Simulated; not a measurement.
# Spectral function of monolayer Ta₃SBr₇

A single sheet of Ta₃SBr₇, cut from the crystal (space group Cm), with relaxed atoms (a = 6.968 Å in the plane). On the left, the states along lines of the zone; on the right, cuts at fixed wave vector, each scaled to its own maximum. Calculated with the PBEsol functional (a plane-wave cutoff of 420 eV and 6 × 6 × 1 k-points). Zero is the highest filled state on the path.

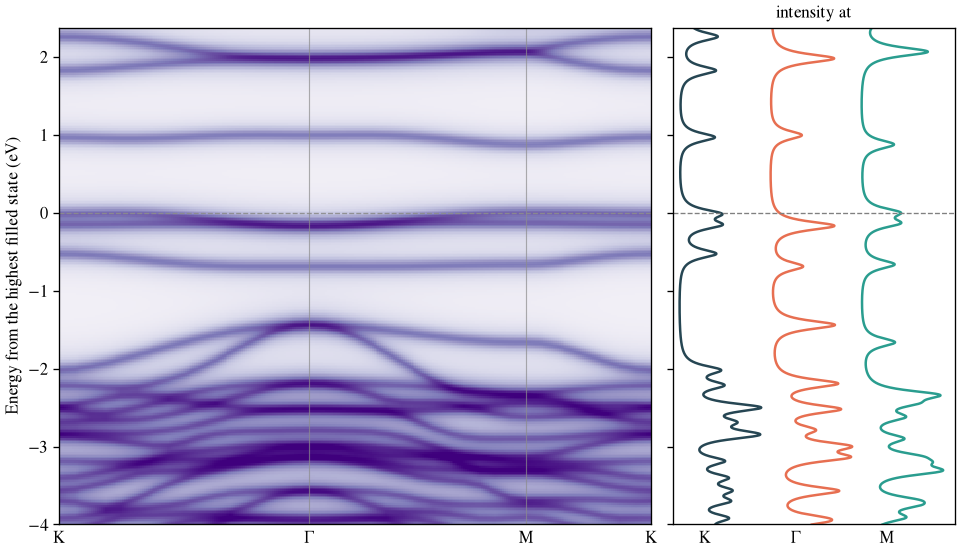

The gap on the path is 0.87 eV and direct, at M. The layer is polar: the vacuum levels on its two sides differ by 0.9 eV, and that field shifts the states of one face against those of the other. Read downwards, the filled peaks at K begin at −0.02 and −0.15 eV.

For this picture levels are drawn 140 meV wide (full width at half height), and joined by number between the computed points, so a crossing can look like a narrow gap; dark means much weight. No photoemission matrix elements are included. Photoemission itself sees only the part below zero. Whether Ta₃SBr₇ takes this crystal structure at room conditions isn't tested here. Gaps from this functional are too small as a rule. Spin–orbit coupling is left out; a second run with it takes the gap on the mesh from 0.87 to 0.88 eV.

Measured cost: 70 s on 4 threads of Arm Neoverse V2, shared host (SCF, states at listed k-points, fields at the nuclei and DOS, PBEsol, Ta3SBr7, 11 atoms, k-mesh 6×6×1, cutoff 420 eV).
